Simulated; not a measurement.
# Lu_Sn (−1) in a 72-atom cell of SnO2 (P4_2/mnm)

One charge state (−1) of a substitutional impurity in SnO2 (P4_2/mnm), run in a cell of 72 host atoms with 1 Sn taken out and 1 Lu put in.

Method: plane-wave PAW DFT, r2SCAN; relaxation and single points of a defect supercell at fixed charge in a uniform background.

## 1. Starting point

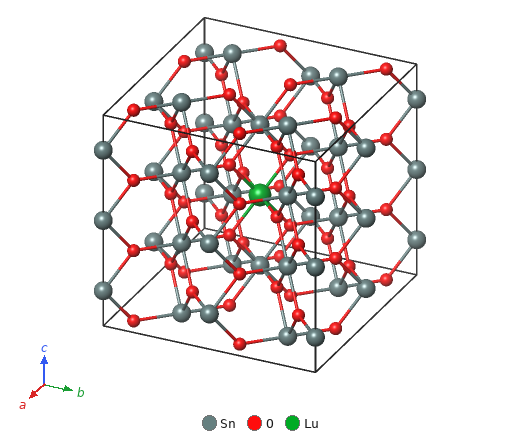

Start, viewed from a free direction; tin teal, oxygen red, lutetium green. Some periodic images of atoms are drawn too.

The cell holds 72 atoms: 23 Sn, 48 O and 1 Lu. Cell: a = 9.516 Å, b = 9.516 Å, c = 9.602 Å, α = 90.0°, β = 90.0°, γ = 90.0°. It derives from SnO2 (space group P4_2/mnm). Nearest the centre at fractional (0.500, 0.500, 0.667): Lu68 at 0.00 Å, O71 at 2.06 Å, O18 at 2.06 Å, O28 at 2.07 Å, O45 at 2.07 Å, O34 at 2.07 Å, O51 at 2.07 Å, Sn62 at 3.20 Å. The cell carries charge −1.

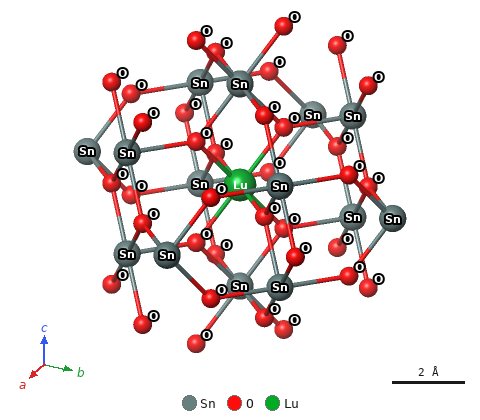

The atoms within 5 Å of the centre.

Screening for the image-charge correction: ε∞ = (4.60, 4.60, 4.91), ε0 = (13.48, 13.48, 10.42), from a response run on this crystal (DFPT, PBEsol) at that run's own cell.

The cell's shortest repeat is 9.5 Å.

## 2. Relaxation, r2SCAN

Each atom starts 0.05 Å or so off its site in a random direction: a symmetric start keeps its symmetry, and would miss off-centre moves and Jahn–Teller distortions. Forces are taken at one point at (¼, ¼, ¼). The cell holds 1 electron more than the neutral one, with a uniform background that keeps it neutral on the whole.

Contents of qm1.relax/input.yaml:

```yaml
crystal:
  lattice:
    - [9.51550307, 0.0, 0.0]
    - [0.0, 9.51550307, 0.0]
    - [0.0, 0.0, 9.60204439]
  atoms:
    - { symbol: Sn, position: [0.25, 0.25, 0.16666667] }
    - { symbol: Sn, position: [0.0, 0.0, 0.0] }
    - { symbol: O, position: [0.09702862, 0.40297138, 0.16666667] }
    - { symbol: O, position: [0.40297138, 0.09702862, 0.16666667] }
    - { symbol: O, position: [0.15297138, 0.15297138, 0.0] }
    - { symbol: O, position: [0.34702862, 0.34702862, 0.0] }
    - { symbol: Sn, position: [0.25, 0.25, 0.5] }
    - { symbol: Sn, position: [0.0, 0.0, 0.33333333] }
    - { symbol: O, position: [0.09702862, 0.40297138, 0.5] }
    - { symbol: O, position: [0.40297138, 0.09702862, 0.5] }
    - { symbol: O, position: [0.15297138, 0.15297138, 0.33333333] }
    - { symbol: O, position: [0.34702862, 0.34702862, 0.33333333] }
    - { symbol: Sn, position: [0.25, 0.25, 0.83333333] }
    - { symbol: Sn, position: [0.0, 0.0, 0.66666667] }
    - { symbol: O, position: [0.09702862, 0.40297138, 0.83333333] }
    - { symbol: O, position: [0.40297138, 0.09702862, 0.83333333] }
    - { symbol: O, position: [0.15297138, 0.15297138, 0.66666667] }
    - { symbol: O, position: [0.34702862, 0.34702862, 0.66666667] }
    - { symbol: Sn, position: [0.25, 0.75, 0.16666667] }
    - { symbol: Sn, position: [0.0, 0.5, 0.0] }
    - { symbol: O, position: [0.09702862, 0.90297138, 0.16666667] }
    - { symbol: O, position: [0.40297138, 0.59702862, 0.16666667] }
    - { symbol: O, position: [0.15297138, 0.65297138, 0.0] }
    - { symbol: O, position: [0.34702862, 0.84702862, 0.0] }
    - { symbol: Sn, position: [0.25, 0.75, 0.5] }
    - { symbol: Sn, position: [0.0, 0.5, 0.33333333] }
    - { symbol: O, position: [0.09702862, 0.90297138, 0.5] }
    - { symbol: O, position: [0.40297138, 0.59702862, 0.5] }
    - { symbol: O, position: [0.15297138, 0.65297138, 0.33333333] }
    - { symbol: O, position: [0.34702862, 0.84702862, 0.33333333] }
    - { symbol: Sn, position: [0.25, 0.75, 0.83333333] }
    - { symbol: Sn, position: [0.0, 0.5, 0.66666667] }
    - { symbol: O, position: [0.09702862, 0.90297138, 0.83333333] }
    - { symbol: O, position: [0.40297138, 0.59702862, 0.83333333] }
    - { symbol: O, position: [0.15297138, 0.65297138, 0.66666667] }
    - { symbol: O, position: [0.34702862, 0.84702862, 0.66666667] }
    - { symbol: Sn, position: [0.75, 0.25, 0.16666667] }
    - { symbol: Sn, position: [0.5, 0.0, 0.0] }
    - { symbol: O, position: [0.59702862, 0.40297138, 0.16666667] }
    - { symbol: O, position: [0.90297138, 0.09702862, 0.16666667] }
    - { symbol: O, position: [0.65297138, 0.15297138, 0.0] }
    - { symbol: O, position: [0.84702862, 0.34702862, 0.0] }
    - { symbol: Sn, position: [0.75, 0.25, 0.5] }
    - { symbol: Sn, position: [0.5, 0.0, 0.33333333] }
    - { symbol: O, position: [0.59702862, 0.40297138, 0.5] }
    - { symbol: O, position: [0.90297138, 0.09702862, 0.5] }
    - { symbol: O, position: [0.65297138, 0.15297138, 0.33333333] }
    - { symbol: O, position: [0.84702862, 0.34702862, 0.33333333] }
    - { symbol: Sn, position: [0.75, 0.25, 0.83333333] }
    - { symbol: Sn, position: [0.5, 0.0, 0.66666667] }
    - { symbol: O, position: [0.59702862, 0.40297138, 0.83333333] }
    - { symbol: O, position: [0.90297138, 0.09702862, 0.83333333] }
    - { symbol: O, position: [0.65297138, 0.15297138, 0.66666667] }
    - { symbol: O, position: [0.84702862, 0.34702862, 0.66666667] }
    - { symbol: Sn, position: [0.75, 0.75, 0.16666667] }
    - { symbol: Sn, position: [0.5, 0.5, 0.0] }
    - { symbol: O, position: [0.59702862, 0.90297138, 0.16666667] }
    - { symbol: O, position: [0.90297138, 0.59702862, 0.16666667] }
    - { symbol: O, position: [0.65297138, 0.65297138, 0.0] }
    - { symbol: O, position: [0.84702862, 0.84702862, 0.0] }
    - { symbol: Sn, position: [0.75, 0.75, 0.5] }
    - { symbol: Sn, position: [0.5, 0.5, 0.33333333] }
    - { symbol: O, position: [0.59702862, 0.90297138, 0.5] }
    - { symbol: O, position: [0.90297138, 0.59702862, 0.5] }
    - { symbol: O, position: [0.65297138, 0.65297138, 0.33333333] }
    - { symbol: O, position: [0.84702862, 0.84702862, 0.33333333] }
    - { symbol: Sn, position: [0.75, 0.75, 0.83333333] }
    - { symbol: Lu, position: [0.5, 0.5, 0.66666667] }
    - { symbol: O, position: [0.59702862, 0.90297138, 0.83333333] }
    - { symbol: O, position: [0.90297138, 0.59702862, 0.83333333] }
    - { symbol: O, position: [0.65297138, 0.65297138, 0.66666667] }
    - { symbol: O, position: [0.84702862, 0.84702862, 0.66666667] }
  host:
    repeats: [2, 2, 3]
    atoms:
      - { symbol: Sn, position: [0.5, 0.5, 0.5] }
      - { symbol: Sn, position: [0.0, 0.0, 0.0] }
      - { symbol: O, position: [0.19405723, 0.80594277, 0.5] }
      - { symbol: O, position: [0.80594277, 0.19405723, 0.5] }
      - { symbol: O, position: [0.30594277, 0.30594277, 0.0] }
      - { symbol: O, position: [0.69405723, 0.69405723, 0.0] }
total_charge: -1
basis:
  ecutwfc: 500
  xc_grid: 2
hamiltonian:
  xc: r2scan
  pseudopotentials: { kind: paw, paw: { folder: soft_1 } }
kpoints:
  mp_grid: { grid: [1, 1, 1], shift: [0.25, 0.25, 0.25] }
scf:
  occupations: { method: fixed }
  max_iter: 100
output:
  forces: true
  charged_corrections:
    epsilon: [4.6, 4.6, 4.91]
    static_epsilon: [13.48, 13.48, 10.42]
    defect_position: [0.5, 0.5, 0.666667]
relax:
  f_tol: 0.02
  max_steps: 80
  random_displacement: { amplitude: 0.05, seed: 6498 }
checkpoint:
  write: "../qm1.relax.run"
  compress: false
  write_wavefunctions: true
  write_every: 100000
```

Run with:

```
> dft run input.yaml --threads 4 --pin off --max-ram 15073MiB --backend cpu --events-out ev --progress --plain --runs-dir out
```

Numbers of over 12 decimals in the logs are rounded to 6 here.

Output:

```text
[... repeated set-up lines and file paths are left out, and long positions are rounded to six places ...]
Engine: dft, aarch64-unknown-linux-gnu
Pseudopotentials: kind: paw
Pseudopotential: Sn, paw, valence charge 14, recommended cutoff 500 eV (meta_gga), soft_1/Sn.paw
Pseudopotential: O, paw, valence charge 6, recommended cutoff 500 eV (meta_gga), soft_1/O.paw
Pseudopotential: Lu, paw, valence charge 25, recommended cutoff 500 eV (meta_gga), soft_1/Lu.paw
Functional definition: r2SCAN
  parameter k0 = 0.174
  parameter k1 = 0.065
  parameter a1 = 4.9479
  exchange = r2scan_x(k0 = k0, k1 = k1, a1 = a1)
  correlation = r2scan_c
Crystal: 72 atoms, lattice volume = 869.415 Å³
Basis set: ecut = 500 eV, 22119 PW (Γ), exchange–correlation on 144×144×144 points (8 copies of the dense FFT grid, shifted against one another)
Bands: 390, of which v1, the nominal top of the filled ones, is band 318 counted from 1 (317 counted from 0)
Symmetry: 1 space group operations
k-points: 1
Non-local potential: Sn, projectors of the file, l = 0: 2, l = 1: 2, l = 2: 2, l = 3: 1
Non-local potential: O, projectors of the file, l = 0: 2, l = 1: 2, l = 2: 1
Non-local potential: Lu, projectors of the file, l = 0: 3, l = 1: 2, l = 2: 2, l = 3: 3
PAW form: soft (Blöchl's): semilocal exchange-correlation on the pseudo side does not see the compensation charge
PAW frozen core: Sn, regenerated for the run's functional (the file was generated under x = pbe(κ = 0.804, μ = 0.219515), c = pbe(β = 0.066725))
PAW frozen core: O, regenerated for the run's functional (the file was generated under x = pbe(κ = 0.804, μ = 0.219515), c = pbe(β = 0.066725))
PAW frozen core: Lu, regenerated for the run's functional (the file was generated under x = pbe(κ = 0.804, μ = 0.219515), c = pbe(β = 0.066725))
PAW one-centre angular grid: Sn, 590 points (default); XC on 160 Gauss nodes
PAW one-centre angular grid: O, 302 points (default); XC on 160 Gauss nodes
PAW one-centre angular grid: Lu, 974 points (default); XC on 160 Gauss nodes
Initial density: superposition of atomic densities (chi_scale 0.1, normalization cell, long waves kept (reshape's long-wave potential 0.38 eV rms))
Initial wavefunctions: pseudopotential atomic-orbital guess
Functional: x = r2scan, c = r2scan; τ floored in thin density (d = 2e-4 eV/Å³)
SCF iter   1: F=—  HF=-180940.424468 eV  |F-HF|=—  |Δ(HF+E_count)|=         —  Δρ=8.56e-2  dr2=7.94e1  dr2_τ=6.74e0  ethr=3.10e-3  ⟨swp⟩=5.0  Hψ=1335  notcnv=0  defer=69
preconditioner: auto → Resta (q_TF=auto, 2.590 Å⁻¹)  ε∞=3.4  [insulator: Δε(μ)=2.426 eV  Ē_g=20.539 eV  n_scr=250 (ndim 8)  ℏωp=31.6 eV  f_vac=0.000  ε∞_Penn≈3.4]
SCF iter   2: F=—  HF=-180927.725307 eV  |F-HF|=—  |Δ(HF+E_count)|=    1.27e1  Δρ=4.11e-2  dr2=1.27e1  dr2_τ=8.13e-1  ethr=3.10e-3  ⟨swp⟩=4.0  Hψ=844  notcnv=0  defer=69
SCF iter   3: F=—  HF=-180928.502004 eV  |F-HF|=—  |Δ(HF+E_count)|=   7.77e-1  Δρ=1.78e-2  dr2=2.28e0  dr2_τ=1.71e-1  ethr=2.00e-3  ⟨swp⟩=5.0  Hψ=909  notcnv=0  defer=68
SCF iter   4: F=—  HF=-180927.186853 eV  |F-HF|=—  |Δ(HF+E_count)|=    1.32e0  Δρ=9.23e-3  dr2=4.14e-1  dr2_τ=4.26e-2  ethr=3.58e-4  ⟨swp⟩=4.0  Hψ=680  notcnv=0  defer=70
SCF iter   5: F=—  HF=-180927.319407 eV  |F-HF|=—  |Δ(HF+E_count)|=   1.33e-1  Δρ=3.18e-3  dr2=4.80e-2  dr2_τ=9.19e-3  ethr=6.51e-5  ⟨swp⟩=3.0  Hψ=754  notcnv=0  defer=70
SCF iter   6: F=—  HF=-180927.320239 eV  |F-HF|=—  |Δ(HF+E_count)|=   8.32e-4  Δρ=1.68e-3  dr2=1.96e-2  dr2_τ=2.64e-3  ethr=7.55e-6  ⟨swp⟩=4.0  Hψ=653  notcnv=0  defer=70
SCF iter   7: F=—  HF=-180927.316706 eV  |F-HF|=—  |Δ(HF+E_count)|=   3.53e-3  Δρ=2.88e-4  dr2=6.99e-4  dr2_τ=7.65e-5  ethr=3.09e-6  ⟨swp⟩=2.0  Hψ=744  notcnv=0  defer=70
SCF iter   8: F=—  HF=-180927.318257 eV  |F-HF|=—  |Δ(HF+E_count)|=   1.55e-3  Δρ=1.70e-4  dr2=1.64e-4  dr2_τ=2.15e-5  ethr=1.10e-7  ⟨swp⟩=3.0  Hψ=646  notcnv=0  defer=70
SCF iter   9: F=—  HF=-180927.318362 eV  |F-HF|=—  |Δ(HF+E_count)|=   1.05e-4  Δρ=9.70e-5  dr2=6.54e-5  dr2_τ=7.23e-6  ethr=2.57e-8  ⟨swp⟩=2.0  Hψ=641  notcnv=0  defer=70
SCF iter  10: F=—  HF=-180927.318356 eV  |F-HF|=—  |Δ(HF+E_count)|=   5.36e-6  Δρ=6.16e-5  dr2=2.48e-5  dr2_τ=3.48e-6  ethr=1.03e-8  ⟨swp⟩=2.0  Hψ=641  notcnv=0  defer=70
SCF iter  11: F=-180927.318351 eV  HF=-180927.318351 eV  |F-HF|=1.83e-7  |Δ(HF+E_count)|=   5.24e-6  Δρ=7.05e-6  dr2=4.35e-7  dr2_τ=4.70e-8  ethr=1.57e-9  ⟨swp⟩=5.0  Hψ=1506  notcnv=0
SCF 1 converged in 11 iterations: F = -180927.318351 eV  dr2 = 4.35e-7
  greatest PAW one-centre occupation: 1.001 electrons in one spin orbital (limit 2), on the Lu atom at site 67 (counted from 0), in its partial waves of l = 1
relax step   1: F+E_penalty+E_count = -180927.31835143 eV  Δ(F+E_penalty+E_count) = +0.000e0 eV  max|allowed force component| = 3.124e0 eV/Å  Δτ_max = 0.0000 Å  (11 SCF iters, dr2 threshold 1.00e-5 eV, accepted)
[... the SCF cycles and remarks between the steps are left out from here to the last step ...]
relax step   2: F+E_penalty+E_count = -180929.55240627 eV  Δ(F+E_penalty+E_count) = -2.234e0 eV  max|allowed force component| = 7.115e-1 eV/Å  Δτ_max = 0.1500 Å  (7 SCF iters, dr2 threshold 1.00e-4 eV, accepted)
relax step   3: F+E_penalty+E_count = -180929.88857910 eV  Δ(F+E_penalty+E_count) = -3.362e-1 eV  max|allowed force component| = 1.067e-1 eV/Å  Δτ_max = 0.0845 Å  (7 SCF iters, dr2 threshold 3.16e-5 eV, accepted)
relax step   4: F+E_penalty+E_count = -180929.89245521 eV  Δ(F+E_penalty+E_count) = -3.876e-3 eV  max|allowed force component| = 9.558e-3 eV/Å  Δτ_max = 0.0101 Å  (6 SCF iters, dr2 threshold 7.11e-7 eV, accepted)
iter 1 solved again at ethr=4.09e-11 eV; its pass at ethr=3.10e-3 eV (dr2=2.60e-7 eV) is discarded
SCF iter   1: F=—  HF=-180929.892455 eV  |F-HF|=—  |Δ(HF+E_count)|=         —  Δρ=6.53e-6  dr2=2.61e-7  dr2_τ=2.93e-8  ethr=4.09e-11  ⟨swp⟩=2.0  Hψ=984  notcnv=0  defer=68
SCF iter   2: F=-180929.892455 eV  HF=-180929.892455 eV  |F-HF|=3.46e-8  |Δ(HF+E_count)|=   3.80e-8  Δρ=2.82e-6  dr2=5.30e-8  dr2_τ=6.74e-9  ethr=1.57e-11  ⟨swp⟩=4.0  Hψ=1649  notcnv=0
SCF 5 converged in 2 iterations: F = -180929.892455 eV  dr2 = 5.30e-8
relax step   5: F+E_penalty+E_count = -180929.89245531 eV  Δ(F+E_penalty+E_count) = -9.238e-8 eV  max|allowed force component| = 9.487e-3 eV/Å  Δτ_max = 0.0000 Å  (2 SCF iters, accepted)
NSCF: frozen V_eff on 1 k-points
the band table was solved once a step of the walk had ended and its energy, with any forces and stress, was formed, with the checks that follow a solve (1676 applications of the Hamiltonian). They found nothing against the state; [...]
iter 1 solved again at ethr=8.35e-12 eV; its pass at ethr=3.10e-3 eV (dr2=5.31e-8 eV) is discarded
SCF iter   1: F=—  HF=-180929.892455 eV  |F-HF|=—  |Δ(HF+E_count)|=         —  Δρ=2.82e-6  dr2=5.31e-8  dr2_τ=6.74e-9  ethr=8.35e-12  ⟨swp⟩=2.0  Hψ=1088  notcnv=0
SCF iter   2: F=-180929.892455 eV  HF=-180929.892455 eV  |F-HF|=1.50e-8  |Δ(HF+E_count)|=   2.54e-8  Δρ=1.71e-6  dr2=2.15e-8  dr2_τ=1.27e-9  ethr=8.34e-12  ⟨swp⟩=4.0  Hψ=1347  notcnv=0
SCF 6 converged in 2 iterations: F = -180929.892455 eV  dr2 = 2.15e-8
NSCF: frozen V_eff on 1 k-points
the band table was solved once a step of the walk had ended and its energy, with any forces and stress, was formed, with the checks that follow a solve (1233 applications of the Hamiltonian). They found nothing against the state; [...]
SCF converged after 2 iterations
Free energy (F): -180929.892455 eV
Harris-Foulkes:  -180929.892455 eV  (|F-HF|=1.50e-8)
Internal energy: -180929.892455 eV  (E = F + TS)
E sigma→0 (E₀):  -180929.892455 eV
Fermi energy:    8.924213 eV
--- Per-component energies (eV) ---
  E_band       = -1809.978015
  E_kinetic    = 12534.402582
  E_local      = -44806.377006  (includes V_loc(G=0)·N_el)
  E_nonlocal   = 6510.044831
  E_hartree    = 20184.398924
  E_xc         = -6261.454112
  E_vxc        = -7135.111765  (∫ρ·V_xc dr)
  E_paw        = -116554.751949  (= ΣΔE_a)
  E_vpaw       = -9727.402376  (= ΣTr[D̂ρ^β])
  E_aug_tail   = 0.014818  (compensation charges beyond the density's cutoff)
  E_vtau       = 445.654452  (kinetic-family band-sum trace: ∫τ·v_τ [+ j·A + Jᵃ·Aᵃ] dr)
  E_ewald      = -52552.222861
  E_core_change = 16.052318  (= ΣΔE_core)
  E_smearing   = -0.000000  (= −TS)
  E_closure    = -0.000000  (closes the sum)
  E_deformation_potential = -17.828161  (in the stress; not in F)
  Σ components = -180929.892455   (vs F -180929.892455, Δ=0.00e0)
--- Forces (eV/Å), atoms counted from 1 ---
  atom   1  Sn     0.00606209     0.00093492     0.00069754
  atom   2  Sn     0.00316884    -0.00090834    -0.00154295
  [... 15 atoms left out ...]
  atom  18  O     -0.00881550    -0.00948195    -0.00104209
  [... 9 atoms left out ...]
  atom  28  O      0.00058489     0.00212589    -0.00004877
  [... 5 atoms left out ...]
  atom  34  O     -0.00171905     0.00052856    -0.00146988
  [... 10 atoms left out ...]
  atom  45  O      0.00148327    -0.00118373    -0.00071165
  [... 5 atoms left out ...]
  atom  51  O      0.00057274    -0.00054912     0.00238399
  [... 1 atom left out ...]
  atom  53  O     -0.00195603    -0.00085171    -0.00019736
  [... 2 atoms left out ...]
  atom  56  Sn    -0.00147447    -0.00093685    -0.00517154
  [... 5 atoms left out ...]
  atom  62  Sn    -0.00265691     0.00152208     0.00366364
  [... 5 atoms left out ...]
  atom  68  Lu    -0.00113967     0.00116452    -0.00007641
  [... 2 atoms left out ...]
  atom  71  O      0.00859171     0.00828472     0.00056867
  [... 1 atom left out ...]
  max |Σ_I F_I| component: 3.90e-4 eV/Å
--- Charged-cell corrections in eV (Makov–Payne, q = -1.000 e, ε = [13.480, 13.480, 10.420]) ---
  F (periodic)     = -180929.892455  (uncorrected; the corrections below are reported, never added to it)
  E_corr1          = +0.171879  (monopole, q²α_M/2ε̄L, of the cell on which ε is isotropic)
  F Makov-Payne    = -180929.720576  (F + E_corr1; no measured alignment; for a localised charge, not one spread in a band: unchecked)
  no potential alignment in this run, which stands beside a crystal: run the host's input off dft write-host-input, and read the two finished runs by dft place-levels (neither reads a slab, a wire or a sheet, whose cell leaves a vacuum)
--- Band table (eV) ---
  k-point 0: bands = ["-44.8966", "-15.3820", "-15.2515", "-15.2467", [... 382 left out ...] "20.9626", "21.0018", "21.0499", "21.1004"]
--- Relaxed structure (5 steps of the walk, 5 accepted, 0 SCFs on fresh bases) ---
  F+E_penalty+E_count = -180929.89245531 eV   max|allowed force component| = 9.487e-3 eV/Å
  atoms:
    - { symbol: Sn, position: [0.250436, 0.250592, 0.166407] }
    - { symbol: Sn, position: [-9.537623145861279e-6, 0.000138, -8.226190931801431e-5] }
    [... 15 atoms left out ...]
    - { symbol: O, position: [0.340043, 0.340201, 0.666414] }
    [... 9 atoms left out ...]
    - { symbol: O, position: [0.399183, 0.600915, 0.489026] }
    [... 5 atoms left out ...]
    - { symbol: O, position: [0.399163, 0.600898, 0.843782] }
    [... 10 atoms left out ...]
    - { symbol: O, position: [0.600865, 0.399356, 0.489064] }
    [... 5 atoms left out ...]
    - { symbol: O, position: [0.600777, 0.399259, 0.843735] }
    [... 1 atom left out ...]
    - { symbol: O, position: [0.652711, 0.153511, 0.666403] }
    [... 2 atoms left out ...]
    - { symbol: Sn, position: [0.500010, 0.500114, 0.000392] }
    [... 5 atoms left out ...]
    - { symbol: Sn, position: [0.500038, 0.500121, 0.332415] }
    [... 5 atoms left out ...]
    - { symbol: Lu, position: [0.500009, 0.500135, 0.666404] }
    [... 2 atoms left out ...]
    - { symbol: O, position: [0.659948, 0.660099, 0.666369] }
    [... 1 atom left out ...]
```

Wall time 3.1 min (4 threads of Arm Neoverse V2, shared host); peak memory 2.8 GiB.

The steps of the relaxation:

```
step  energy less that of the first step (eV)  largest force component (eV/Å)
   1                                   0.0000                          3.1239
   2                                  -2.2341                          0.7115
   3                                  -2.5702                          0.1067
   4                                  -2.5741                          0.0096
   5                                  -2.5741                          0.0095
```

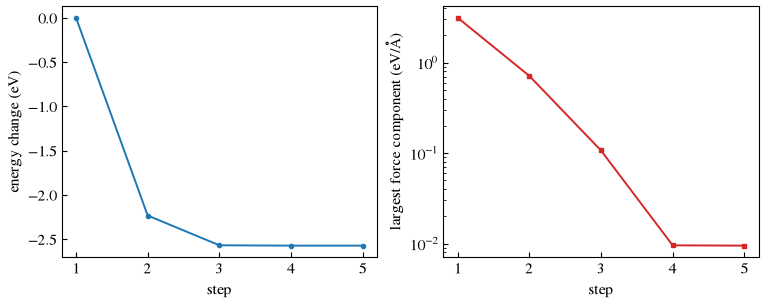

Energy and largest force along the relaxation.

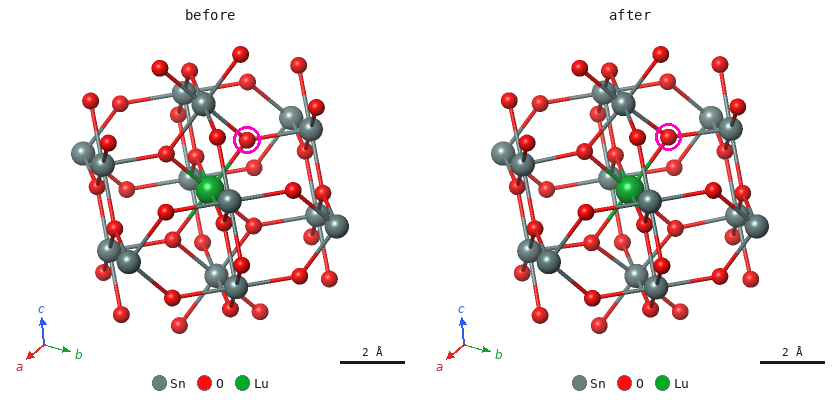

Before and after: the atoms that start within 5 Å of the centre. O34, which moves most, is ringed if it is among them.

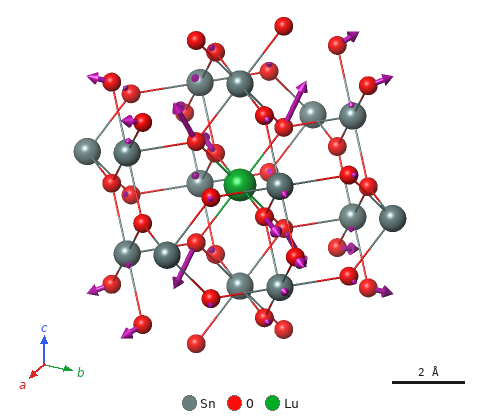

Displacements in the relaxation from the typed sites near the centre, exaggerated, the mean shift taken out; the longest in the cell stands for 0.11 Å.

The atoms that moved most (Å, from the sites as typed, ahead of the random displacement, the mean shift of all atoms taken out):

```
atom      dx      dy      dz  length
 O34  -0.036   0.036   0.103   0.115
 O28  -0.036   0.036  -0.103   0.115
 O51   0.036  -0.037   0.103   0.115
 O45   0.036  -0.036  -0.102   0.114
 O71   0.066   0.067   0.000   0.094
 O18  -0.066  -0.066   0.000   0.094
 O41   0.025  -0.038   0.016   0.049
 O29  -0.038   0.026  -0.016   0.048
```

The largest force component ends at 0.0095 eV/Å, within the tolerance of 0.02 eV/Å. The energy fell by 2.57 eV, counted from the randomly displaced start.

Neighbours of Lu68 at the end:

```
atom  distance (Å)
 O18         2.152
 O71         2.152
 O51         2.177
 O45         2.177
 O28         2.177
 O34         2.177
Sn56         3.207
Sn62         3.207
```

[end of part 1 of 2]

[Logs are printed without paths, hosts, clocks, repeated set-up lines and the standing remarks that a program may print on its own settings, such as how far it seeks lower states.]

[Hosts, paths, dates, database ids (printed as entryN), source tags and the programs' standing remarks are cut or masked in the printed files.]

[A defect's name tells the site on which it was built; relaxed atoms can leave that site.]

[For some hosts the program warned that the k-mesh of the response run may be too coarse for force constants and the static dielectric constant; such warnings are not shown here.]
